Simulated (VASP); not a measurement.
# Electronic density of states of Ir₂P

Ir₂P in the cubic space group Fm3̄m, a = 5.535 Å. Calculated in VASP with the LDA functional and spin–orbit coupling (8 × 8 × 8 k-points). Zero is the Fermi level.

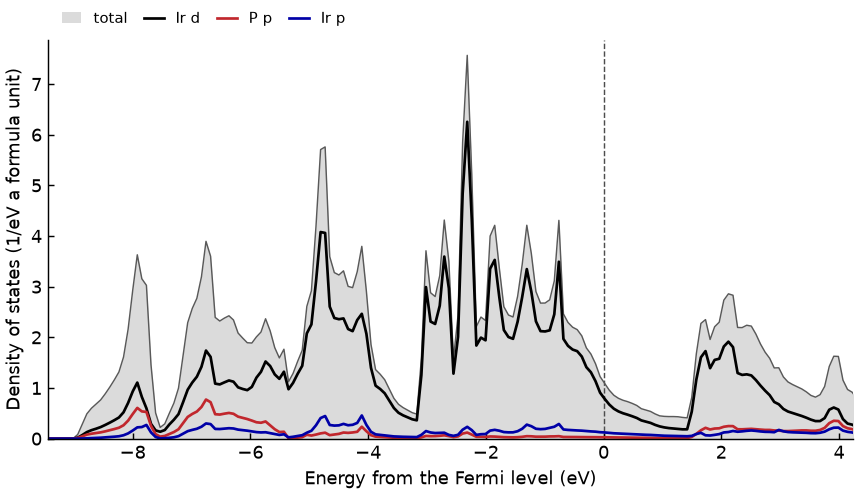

The density of states at the Fermi level is 1.1 per eV and formula unit; within 0.3 eV of it the states are mostly Ir d (about 75 %). Free of electron–phonon enhancement, the electronic heat capacity that goes with it has γ = 2.6 mJ/(mol K²). The filled states reach without a break from zero down to about −8.9 eV and hold 21 electrons a formula unit; taken together they are mostly Ir d (about 70 %). The run's other 2 electrons a formula unit lie deeper. The curves by orbital and the shares of the total count only what lies inside spheres round the atoms; the rest lies between them.

Cost of the run (VASP, SCF and DOS, LDA, spin-orbit, PIr2, 3 atoms, k-mesh 8×8×8, cutoff 400 eV): 24 s of wall time on 4 MPI ranks of Intel Xeon Platinum 8375C at 2.90GHz (Ice Lake), shared host.
